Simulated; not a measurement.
**Mg8HO8: molecular dynamics (part 1 of 2)**

- system: Mg8HO8 (defect cell, 17 atoms in the cell)
- method: DFT PBE, scalar-relativistic, plane waves, PAW, PAW set soft_1, spin-polarised

The structure derives from an entry of the Crystallography Open Database. One setting was made poor on purpose. It belongs to a series of runs on one base structure; here: dynamics from the start.

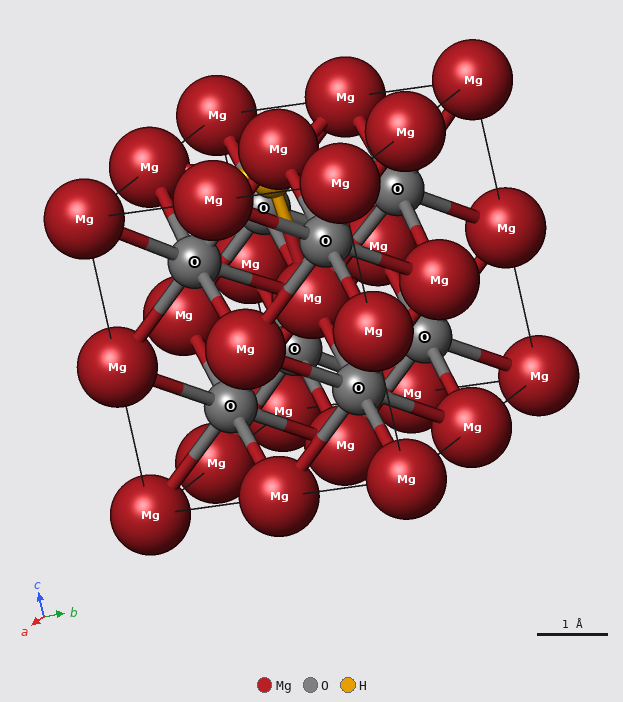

The input geometry (ball-and-stick view of the cell of the calculation, seen slightly off an axis).

### Input
```yaml
crystal:
  lattice:
    - [0.0, 4.2483, 4.2483]
    - [4.2483, 0.0, 4.2483]
    - [4.2483, 4.2483, 0.0]
  atoms:
    - { symbol: Mg, position: [-0.00042304, -0.00010641, 0.0003357] }
    - { symbol: O, position: [0.24400005, 0.24428641, 0.26713447], spin: 0.09 }
    - { symbol: Mg, position: [-0.00042219, -0.00011862, 0.49985865] }
    - { symbol: O, position: [0.24382943, 0.24409496, 0.74407409], spin: 0.09 }
    - { symbol: Mg, position: [-0.00400287, 0.50122807, 0.00120072] }
    - { symbol: O, position: [0.24917377, 0.75015149, 0.25012423] }
    - { symbol: Mg, position: [-0.00042192, 0.50035878, 0.49987012] }
    - { symbol: O, position: [0.24398863, 0.76719548, 0.7442512], spin: 0.09 }
    - { symbol: Mg, position: [0.50070981, -0.00320136, 0.00104671] }
    - { symbol: O, position: [0.74980793, 0.2495313, 0.25011195] }
    - { symbol: Mg, position: [0.50008251, -0.0001231, 0.49985231] }
    - { symbol: O, position: [0.76641136, 0.24443389, 0.74441008], spin: 0.09 }
    - { symbol: Mg, position: [0.50044855, 0.50083632, 0.00080559] }
    - { symbol: O, position: [0.74981306, 0.75015594, 0.25012713] }
    - { symbol: Mg, position: [0.50072534, 0.50108963, 0.49672807] }
    - { symbol: O, position: [0.74980881, 0.75014005, 0.74950298] }
    - { symbol: H, position: [0.37319517, 0.37490335, 0.87476058], spin: 0.31 }
magnetization:
  spin_polarized: true
basis:
  ecutwfc: 420.0
kpoints:
  mp_grid: { grid: [2, 2, 2] }
hamiltonian:
  xc: pbe
  pseudopotentials: { kind: paw, paw: { folder: soft_1 } }
scf:
  occupations: { method: fermi_dirac, width: 0.05 }
  lower_state_search: "off"
  convergence: { dr2_threshold: 0.001 }
  max_iter: 71
md:
  timestep: 0.5
  n_steps: 200
  ensemble: nvt_langevin
  temperature: 600.0
  initial_velocities: maxwell_boltzmann
  seed: 758390
  friction: 0.02
```

Launch command:
```bash
dft run input.yaml --threads 2 --pin off --max-ram 5120MiB --backend cpu --events-out ev --progress --plain --runs-dir out
```

### What the program printed
```
Warning: md: disabling space-group detection — thermal motion breaks the input geometry's symmetry, so no spatial operation reduces the k-mesh or symmetrises the density; time reversal is kept, so that k and −k are solved as one point where they differ and the mesh holds both, and exact exchange and, on two spinor components, a DFT+U term hold to it where the run has them: on two components no moment then forms, and a state that bears one, which a typed moment (crystal.atoms[].spin; refused beside efield: under a hybrid functional) reaches, can lie lower, under hf by electronvolts; crystal.symmetry.detect: false (a key that needs symmetry detection or time reversal refuses this as the deck is read) with time_reversal: false beside it drops time reversal too
Warning: scf.convergence.dr2_threshold = 1e-3 eV is looser than this run's default, which is 1e-7 eV or tighter. The error in the forces grows as the threshold's square root, so leave the key out unless less accurate forces are enough
Engine: dft, x86_64-unknown-linux-gnu
Pseudopotentials: kind: paw
Pseudopotential: Mg, paw, valence charge 10, recommended cutoff 420 eV (normal), [file]
Pseudopotential: O, paw, valence charge 6, recommended cutoff 420 eV (normal), [file]
Pseudopotential: H, paw, valence charge 1, recommended cutoff 420 eV (normal), [file]
Functional definition: PBE
  parameter kappa = 0.804
  parameter beta = 0.06672455060314922
  exchange = pbe_x(kappa = kappa, mu = beta*pi^2/3)
  correlation = pbe_c(beta = beta)
Crystal: 17 atoms, lattice volume = 153.347 Å³
Basis set: ecut = 420 eV, 2975 PW (Γ), exchange–correlation on 90×90×90 points (8 copies of the dense FFT grid, shifted against one another)
Bands: 82, of which v1, the nominal top of the filled ones, is band 65 counted from 1 (64 counted from 0)
Symmetry: 1 space group operations
k-points: 8
Non-local potential: Mg, projectors of the file, l = 0: 3, l = 1: 2, l = 2: 1
Non-local potential: O, projectors of the file, l = 0: 2, l = 1: 2, l = 2: 1
Non-local potential: H, projectors of the file, l = 0: 2, l = 1: 1
PAW form: soft (Blöchl's): semilocal exchange-correlation on the pseudo side does not see the compensation charge
PAW one-centre angular grid: Mg, 110 points (default); XC on 64 Gauss nodes
PAW one-centre angular grid: O, 110 points (default); XC on 64 Gauss nodes
PAW one-centre angular grid: H, 110 points (default); XC on 64 Gauss nodes
Initial density: superposition of atomic densities (chi_scale 0.1, normalization cell, long waves kept (reshape's long-wave potential 0.02 eV rms))
Starting moments: Σ|m| = 0.67 μB on 5 of 17 sites
Initial wavefunctions: pseudopotential atomic-orbital guess
Functional: x = pbe(κ = 0.804, μ = 0.2195149727645171), c = pbe(β = 0.06672455060314922)
SCF iter   1: F=—  HF=-19965.017767 eV  |F-HF|=—  |Δ(HF+E_count)|=         —  Δρ=3.77e-2 (↑3.77e-2 ↓3.70e-2)  dr2=4.80e0  dr2_m=4.16e-2  M=0.687 μB ∫|m|=0.717 μB  β_m=1.00  ethr=3.10e-3  ⟨swp⟩=6.0  Hψ=5594  notcnv=0
preconditioner: auto → Resta (q_TF=auto, 2.651 Å⁻¹)  ε∞=3.4  [insulator: Δε(μ)=0.142 eV  Ē_g=15.477 eV  σ=0.050 eV  W_gap=0.51  n_scr=58 (ndim 8)  ℏωp=24.2 eV  f_vac=0.000  D(μ)=2.42/eV (n_scr^D=14)  ε∞_Penn≈3.4]
spin=Collinear: Resta preconditioning applied to the charge; magnetization (m = ρ↑ − ρ↓) channel mixes plain (no charge-response kernel on spin).
SCF iter   2: F=—  HF=-19964.746768 eV  |F-HF|=—  |Δ(HF+E_count)|=   2.71e-1  Δρ=2.66e-2 (↑2.66e-2 ↓2.50e-2)  dr2=2.45e0  dr2_m=1.67e-2  M=0.747 μB ∫|m|=0.797 μB  β_m=1.00  ethr=3.10e-3  ⟨swp⟩=2.0  Hψ=1623  notcnv=0  defer=164
SCF iter   3: F=—  HF=-19964.991283 eV  |F-HF|=—  |Δ(HF+E_count)|=   2.45e-1  Δρ=6.19e-3 (↑5.66e-3 ↓6.19e-3)  dr2=1.57e-1  dr2_m=3.62e-3  M=0.750 μB ∫|m|=0.815 μB  β_m=0.30  ethr=1.90e-3  ⟨swp⟩=2.5  Hψ=2168  notcnv=0  defer=168
SCF iter   4: F=—  HF=-19965.007596 eV  |F-HF|=—  |Δ(HF+E_count)|=   1.63e-2  Δρ=3.05e-3 (↑2.74e-3 ↓3.05e-3)  dr2=1.92e-2  dr2_m=1.83e-3  M=0.750 μB ∫|m|=0.816 μB  β_m=0.30  ethr=1.21e-4  ⟨swp⟩=2.2  Hψ=2203  notcnv=0  defer=172
SCF iter   5: F=—  HF=-19965.014346 eV  |F-HF|=—  |Δ(HF+E_count)|=   6.75e-3  Δρ=1.97e-3 (↑1.66e-3 ↓1.97e-3)  dr2=7.30e-3  dr2_m=1.08e-3  M=0.750 μB ∫|m|=0.816 μB  β_m=0.30  ethr=1.49e-5  ⟨swp⟩=2.2  Hψ=2079  notcnv=0  defer=172
SCF iter   6: F=—  HF=-19965.021412 eV  |F-HF|=—  |Δ(HF+E_count)|=   7.07e-3  Δρ=8.58e-4 (↑7.27e-4 ↓8.58e-4)  dr2=2.56e-4  dr2_m=7.17e-4  M=0.750 μB ∫|m|=0.817 μB  β_m=0.30  ethr=5.66e-6  ⟨swp⟩=2.0  Hψ=2280  notcnv=0  defer=172
iter 7 did not close the SCF: its close was put off for a magnetic moment that had not settled (scf_convergence_deferred on its scf_iter line)
SCF iter   7: F=-19965.023296 eV  HF=-19965.022340 eV  |F-HF|=9.56e-4  |Δ(HF+E_count)|=   9.28e-4  Δρ=6.06e-4 (↑5.67e-4 ↓6.06e-4)  dr2=6.90e-5  dr2_m=4.39e-4  M=0.750 μB ∫|m|=0.818 μB  β_m=0.30  ethr=1.98e-7  ⟨swp⟩=3.0  Hψ=3442  notcnv=0
Mixer restart at iter 7: flushing history
spin-set hold released at iteration 7 (site moments contracting): the magnetisation degrees of freedom join the quasi-Newton model from the next iteration; the mixer history was flushed
iter 8 did not close the SCF: its close was put off for a magnetic moment that had not settled (scf_convergence_deferred on its scf_iter line)
SCF iter   8: F=-19965.023402 eV  HF=-19965.022836 eV  |F-HF|=5.66e-4  |Δ(HF+E_count)|=   4.96e-4  Δρ=4.78e-4 (↑4.25e-4 ↓4.78e-4)  dr2=4.65e-5  dr2_m=2.61e-4  M=0.750 μB ∫|m|=0.818 μB  β_m=0.65  ethr=5.35e-8  ⟨swp⟩=1.0  Hψ=3549  notcnv=0
SCF iter   9: F=-19965.023522 eV  HF=-19965.023515 eV  |F-HF|=7.18e-6  |Δ(HF+E_count)|=   6.79e-4  Δρ=8.60e-5 (↑5.96e-5 ↓8.60e-5)  dr2=5.97e-6  dr2_m=6.14e-6  M=0.750 μB ∫|m|=0.820 μB  ethr=3.61e-8  ⟨swp⟩=1.2  Hψ=3784  notcnv=0
SCF 1 converged in 9 iterations: F = -19965.023522 eV  dr2 = 5.97e-6
  greatest PAW one-centre occupation: 1.000 electrons in one spin orbital (limit 2), on the Mg atom at site 10 (counted from 0), in its partial waves of l = 0
md step     0: t =     0.00 fs  T =   564.7 K  F+E_penalty+E_count = -19965.02352206 eV  E_kin = 1.240896 eV  (9 SCF iters)
Initial density: handed on by an earlier stage of this run
Starting moments: Σ|m| = 0.67 μB on 5 of 17 sites; this step starts from the density that it was given
Initial wavefunctions: those handed on with the density
iter 1 solved again at ethr=1.44e-6 eV; its pass at ethr=3.10e-3 eV (dr2=1.86e-3 eV) is discarded
SCF iter   1: F=—  HF=-19965.019529 eV  |F-HF|=—  |Δ(HF+E_count)|=         —  Δρ=9.55e-4 (↑9.55e-4 ↓6.36e-4)  dr2=1.88e-3  dr2_m=2.60e-4  M=0.750 μB ∫|m|=0.820 μB  β_m=0.30  ethr=1.44e-6  ⟨swp⟩=2.9  Hψ=4415  notcnv=0
preconditioner: auto → Resta (q_TF=auto, 2.651 Å⁻¹)  ε∞=3.4  [insulator: Δε(μ)=0.643 eV  Ē_g=15.697 eV  σ=0.050 eV  W_gap=0.65  n_scr=58 (ndim 8)  ℏωp=24.2 eV  f_vac=0.000  D(μ)=1.67/eV (n_scr^D=8)  ε∞_Penn≈3.4]
spin=Collinear: Resta preconditioning applied to the charge; magnetization (m = ρ↑ − ρ↓) channel mixes plain (no charge-response kernel on spin).
iter 2 did not close the SCF: its close was put off for a magnetic moment that had not settled (scf_convergence_deferred on its scf_iter line)
SCF iter   2: F=-19965.019193 eV  HF=-19965.019420 eV  |F-HF|=2.27e-4  |Δ(HF+E_count)|=   1.09e-4  Δρ=7.12e-4 (↑7.12e-4 ↓4.23e-4)  dr2=9.43e-4  dr2_m=1.36e-4  M=0.750 μB ∫|m|=0.820 μB  β_m=0.65  ethr=7.75e-7  ⟨swp⟩=2.0  Hψ=3215  notcnv=0
SCF iter   3: F=-19965.019260 eV  HF=-19965.019361 eV  |F-HF|=1.00e-4  |Δ(HF+E_count)|=   5.90e-5  Δρ=1.94e-4 (↑1.41e-4 ↓1.94e-4)  dr2=1.32e-4  dr2_m=3.01e-6  M=0.750 μB ∫|m|=0.820 μB  ethr=7.31e-7  ⟨swp⟩=2.3  Hψ=3810  notcnv=0
SCF 2 converged in 3 iterations: F = -19965.019260 eV  dr2 = 1.32e-4
  greatest PAW one-centre occupation: 1.000 electrons in one spin orbital (limit 2), on the Mg atom at site 0 (counted from 0), in its partial waves of l = 0
md step     1: t =     0.50 fs  T =   525.7 K  F+E_penalty+E_count = -19965.01926031 eV  E_kin = 1.155115 eV  (3 SCF iters)
[... from here on the SCF iterations and repeated set-up lines of each step are left out, up to the last step ...]
md step     2: t =     1.00 fs  T =   522.6 K  F+E_penalty+E_count = -19965.00744491 eV  E_kin = 1.148425 eV  (4 SCF iters)
md step     3: t =     1.50 fs  T =   526.0 K  F+E_penalty+E_count = -19964.98694700 eV  E_kin = 1.155915 eV  (3 SCF iters)
md step     4: t =     2.00 fs  T =   487.3 K  F+E_penalty+E_count = -19964.95929979 eV  E_kin = 1.070699 eV  (4 SCF iters)
md step     5: t =     2.50 fs  T =   472.8 K  F+E_penalty+E_count = -19964.92549811 eV  E_kin = 1.039008 eV  (3 SCF iters)
md step     6: t =     3.00 fs  T =   424.1 K  F+E_penalty+E_count = -19964.88469073 eV  E_kin = 0.932024 eV  (3 SCF iters)
md step     7: t =     3.50 fs  T =   379.2 K  F+E_penalty+E_count = -19964.84111731 eV  E_kin = 0.833367 eV  (3 SCF iters)
md step     8: t =     4.00 fs  T =   339.9 K  F+E_penalty+E_count = -19964.79890331 eV  E_kin = 0.746915 eV  (3 SCF iters)
md step     9: t =     4.50 fs  T =   322.3 K  F+E_penalty+E_count = -19964.75844036 eV  E_kin = 0.708297 eV  (3 SCF iters)
md step    10: t =     5.00 fs  T =   283.2 K  F+E_penalty+E_count = -19964.72281463 eV  E_kin = 0.622207 eV  (3 SCF iters)
md step    11: t =     5.50 fs  T =   307.7 K  F+E_penalty+E_count = -19964.69254683 eV  E_kin = 0.676120 eV  (3 SCF iters)
md step    12: t =     6.00 fs  T =   286.5 K  F+E_penalty+E_count = -19964.66545406 eV  E_kin = 0.629523 eV  (3 SCF iters)
md step    13: t =     6.50 fs  T =   281.9 K  F+E_penalty+E_count = -19964.64229828 eV  E_kin = 0.619479 eV  (3 SCF iters)
md step    14: t =     7.00 fs  T =   288.9 K  F+E_penalty+E_count = -19964.62466489 eV  E_kin = 0.634937 eV  (3 SCF iters)
md step    15: t =     7.50 fs  T =   296.4 K  F+E_penalty+E_count = -19964.61170371 eV  E_kin = 0.651281 eV  (3 SCF iters)
md step    16: t =     8.00 fs  T =   304.7 K  F+E_penalty+E_count = -19964.60354699 eV  E_kin = 0.669611 eV  (3 SCF iters)
md step    17: t =     8.50 fs  T =   290.6 K  F+E_penalty+E_count = -19964.60023272 eV  E_kin = 0.638467 eV  (3 SCF iters)
md step    18: t =     9.00 fs  T =   278.7 K  F+E_penalty+E_count = -19964.59696275 eV  E_kin = 0.612476 eV  (3 SCF iters)
md step    19: t =     9.50 fs  T =   306.3 K  F+E_penalty+E_count = -19964.59122308 eV  E_kin = 0.673050 eV  (3 SCF iters)
md step    20: t =    10.00 fs  T =   306.1 K  F+E_penalty+E_count = -19964.58396991 eV  E_kin = 0.672550 eV  (3 SCF iters)
md step    21: t =    10.50 fs  T =   297.7 K  F+E_penalty+E_count = -19964.57627703 eV  E_kin = 0.654210 eV  (3 SCF iters)
md step    22: t =    11.00 fs  T =   295.9 K  F+E_penalty+E_count = -19964.56804868 eV  E_kin = 0.650147 eV  (3 SCF iters)
md step    23: t =    11.50 fs  T =   293.3 K  F+E_penalty+E_count = -19964.55868322 eV  E_kin = 0.644589 eV  (3 SCF iters)
md step    24: t =    12.00 fs  T =   319.6 K  F+E_penalty+E_count = -19964.54621550 eV  E_kin = 0.702208 eV  (3 SCF iters)
md step    25: t =    12.50 fs  T =   312.9 K  F+E_penalty+E_count = -19964.53055623 eV  E_kin = 0.687581 eV  (4 SCF iters)
md step    26: t =    13.00 fs  T =   313.3 K  F+E_penalty+E_count = -19964.51188065 eV  E_kin = 0.688393 eV  (3 SCF iters)
md step    27: t =    13.50 fs  T =   327.4 K  F+E_penalty+E_count = -19964.49095610 eV  E_kin = 0.719522 eV  (4 SCF iters)
md step    28: t =    14.00 fs  T =   294.3 K  F+E_penalty+E_count = -19964.46790068 eV  E_kin = 0.646596 eV  (3 SCF iters)
md step    29: t =    14.50 fs  T =   292.2 K  F+E_penalty+E_count = -19964.44185711 eV  E_kin = 0.642032 eV  (4 SCF iters)
md step    30: t =    15.00 fs  T =   297.0 K  F+E_penalty+E_count = -19964.41258830 eV  E_kin = 0.652638 eV  (3 SCF iters)
md step    31: t =    15.50 fs  T =   292.9 K  F+E_penalty+E_count = -19964.38043017 eV  E_kin = 0.643533 eV  (3 SCF iters)
md step    32: t =    16.00 fs  T =   274.9 K  F+E_penalty+E_count = -19964.34674643 eV  E_kin = 0.604133 eV  (3 SCF iters)
md step    33: t =    16.50 fs  T =   293.8 K  F+E_penalty+E_count = -19964.31223537 eV  E_kin = 0.645506 eV  (3 SCF iters)
md step    34: t =    17.00 fs  T =   284.3 K  F+E_penalty+E_count = -19964.27723483 eV  E_kin = 0.624662 eV  (3 SCF iters)
md step    35: t =    17.50 fs  T =   269.5 K  F+E_penalty+E_count = -19964.24615136 eV  E_kin = 0.592210 eV  (3 SCF iters)
md step    36: t =    18.00 fs  T =   260.0 K  F+E_penalty+E_count = -19964.22003137 eV  E_kin = 0.571267 eV  (3 SCF iters)
md step    37: t =    18.50 fs  T =   280.9 K  F+E_penalty+E_count = -19964.19524705 eV  E_kin = 0.617156 eV  (3 SCF iters)
md step    38: t =    19.00 fs  T =   251.4 K  F+E_penalty+E_count = -19964.17305874 eV  E_kin = 0.552366 eV  (3 SCF iters)
md step    39: t =    19.50 fs  T =   247.5 K  F+E_penalty+E_count = -19964.15760602 eV  E_kin = 0.543949 eV  (3 SCF iters)
md step    40: t =    20.00 fs  T =   252.1 K  F+E_penalty+E_count = -19964.14768785 eV  E_kin = 0.553954 eV  (3 SCF iters)
md step    41: t =    20.50 fs  T =   249.9 K  F+E_penalty+E_count = -19964.14066746 eV  E_kin = 0.549041 eV  (3 SCF iters)
md step    42: t =    21.00 fs  T =   233.6 K  F+E_penalty+E_count = -19964.13630457 eV  E_kin = 0.513345 eV  (3 SCF iters)
md step    43: t =    21.50 fs  T =   247.3 K  F+E_penalty+E_count = -19964.13367018 eV  E_kin = 0.543522 eV  (4 SCF iters)
md step    44: t =    22.00 fs  T =   247.2 K  F+E_penalty+E_count = -19964.13250455 eV  E_kin = 0.543126 eV  (3 SCF iters)
md step    45: t =    22.50 fs  T =   254.3 K  F+E_penalty+E_count = -19964.13647420 eV  E_kin = 0.558764 eV  (4 SCF iters)
md step    46: t =    23.00 fs  T =   276.3 K  F+E_penalty+E_count = -19964.14384039 eV  E_kin = 0.607146 eV  (3 SCF iters)
md step    47: t =    23.50 fs  T =   273.2 K  F+E_penalty+E_count = -19964.15298392 eV  E_kin = 0.600299 eV  (4 SCF iters)
md step    48: t =    24.00 fs  T =   305.4 K  F+E_penalty+E_count = -19964.16403053 eV  E_kin = 0.671111 eV  (3 SCF iters)
md step    49: t =    24.50 fs  T =   331.6 K  F+E_penalty+E_count = -19964.17539055 eV  E_kin = 0.728767 eV  (3 SCF iters)
md step    50: t =    25.00 fs  T =   317.5 K  F+E_penalty+E_count = -19964.18465519 eV  E_kin = 0.697699 eV  (3 SCF iters)
md step    51: t =    25.50 fs  T =   324.1 K  F+E_penalty+E_count = -19964.18953768 eV  E_kin = 0.712116 eV  (3 SCF iters)
md step    52: t =    26.00 fs  T =   326.9 K  F+E_penalty+E_count = -19964.18843050 eV  E_kin = 0.718346 eV  (3 SCF iters)
md step    53: t =    26.50 fs  T =   324.4 K  F+E_penalty+E_count = -19964.18100084 eV  E_kin = 0.712811 eV  (3 SCF iters)
md step    54: t =    27.00 fs  T =   339.0 K  F+E_penalty+E_count = -19964.16542275 eV  E_kin = 0.744978 eV  (3 SCF iters)
md step    55: t =    27.50 fs  T =   350.1 K  F+E_penalty+E_count = -19964.14125151 eV  E_kin = 0.769283 eV  (3 SCF iters)
md step    56: t =    28.00 fs  T =   354.0 K  F+E_penalty+E_count = -19964.10968594 eV  E_kin = 0.777809 eV  (3 SCF iters)
md step    57: t =    28.50 fs  T =   324.4 K  F+E_penalty+E_count = -19964.07221010 eV  E_kin = 0.712879 eV  (3 SCF iters)
md step    58: t =    29.00 fs  T =   337.3 K  F+E_penalty+E_count = -19964.03147231 eV  E_kin = 0.741254 eV  (3 SCF iters)
md step    59: t =    29.50 fs  T =   363.2 K  F+E_penalty+E_count = -19963.98915661 eV  E_kin = 0.798052 eV  (3 SCF iters)
md step    60: t =    30.00 fs  T =   364.3 K  F+E_penalty+E_count = -19963.95031807 eV  E_kin = 0.800534 eV  (3 SCF iters)
md step    61: t =    30.50 fs  T =   344.9 K  F+E_penalty+E_count = -19963.92221953 eV  E_kin = 0.757871 eV  (3 SCF iters)
md step    62: t =    31.00 fs  T =   349.6 K  F+E_penalty+E_count = -19963.90668862 eV  E_kin = 0.768267 eV  (3 SCF iters)
md step    63: t =    31.50 fs  T =   334.1 K  F+E_penalty+E_count = -19963.90245197 eV  E_kin = 0.734092 eV  (3 SCF iters)
md step    64: t =    32.00 fs  T =   339.5 K  F+E_penalty+E_count = -19963.91033427 eV  E_kin = 0.746017 eV  (3 SCF iters)
md step    65: t =    32.50 fs  T =   351.7 K  F+E_penalty+E_count = -19963.92816521 eV  E_kin = 0.772919 eV  (3 SCF iters)
```

The PBE dynamics run behind this (17 atoms in its input) took 6.4 min on 2 threads of Intel Xeon 6975P-C (Granite Rapids), with a peak memory of 0.59 GiB. The host was shared, so the time is rough. The program was a development build.
